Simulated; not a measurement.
System: MoBr₃, space group P6_3/mcm (No. 193), 8 atoms in the cell.

```xyz
8
Lattice="7.5269 0.0000 0.0000 -3.7635 6.5185 0.0000 0.0000 0.0000 6.0257" Properties=species:S:1:pos:R:3 pbc="T T T"
Mo    0.0000    0.0000    0.0000
Mo    0.0000    0.0000    3.0128
Br    1.0552    1.8276    4.5193
Br    5.4165    0.0000    4.5193
Br    2.7083    4.6909    1.5064
Br    2.1104    0.0000    1.5064
Br   -1.0552    1.8276    1.5064
Br   -2.7083    4.6909    4.5193
```

Computed with an electronic-structure code: DFT PBE, scalar-relativistic, plane waves, PAW, spin-polarised, 6×6×6 k mesh, 420 eV cutoff, Gaussian smearing of 0.1 eV.

What does the calculation give for the electronic structure? The path is Γ–M–K–Γ–A–L–H–A|L–M|H–K.

A metal: 1 spin-up and 1 spin-down bands cross the Fermi level along this path. Bands cross the Fermi level on Γ–A, L–M and H–K, and not on Γ–M, M–K, K–Γ, A–L, L–H and H–A. At Γ the nearest levels lie 0.31 eV below and 1.14 eV above the Fermi level. 7 bands within 1.5 eV of the Fermi level are narrower than 0.3 eV along the path; they lie between −0.8 and 1.2 eV and signal localised states.

A lower state was found for this cell.

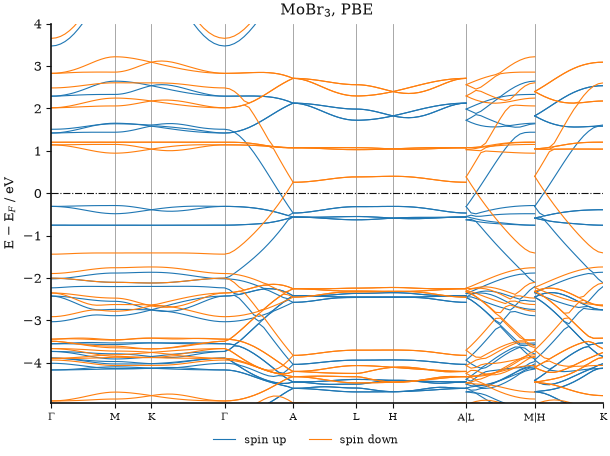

Band structure. Energies are counted from the Fermi level.

Time and hardware: the run behind this (8 atoms in its input, 3 SCF iterations) took 10 min of wall time on one thread of Intel Xeon at 2.5 GHz (Skylake/Cascade Lake), with a peak memory of 1.9 GiB. Launch command: `dft run input.yaml --threads 1 --pin off --max-ram 2560MiB --backend cpu --events-out ev --progress --plain --runs-dir out`. The host was shared, and the program was a development build.
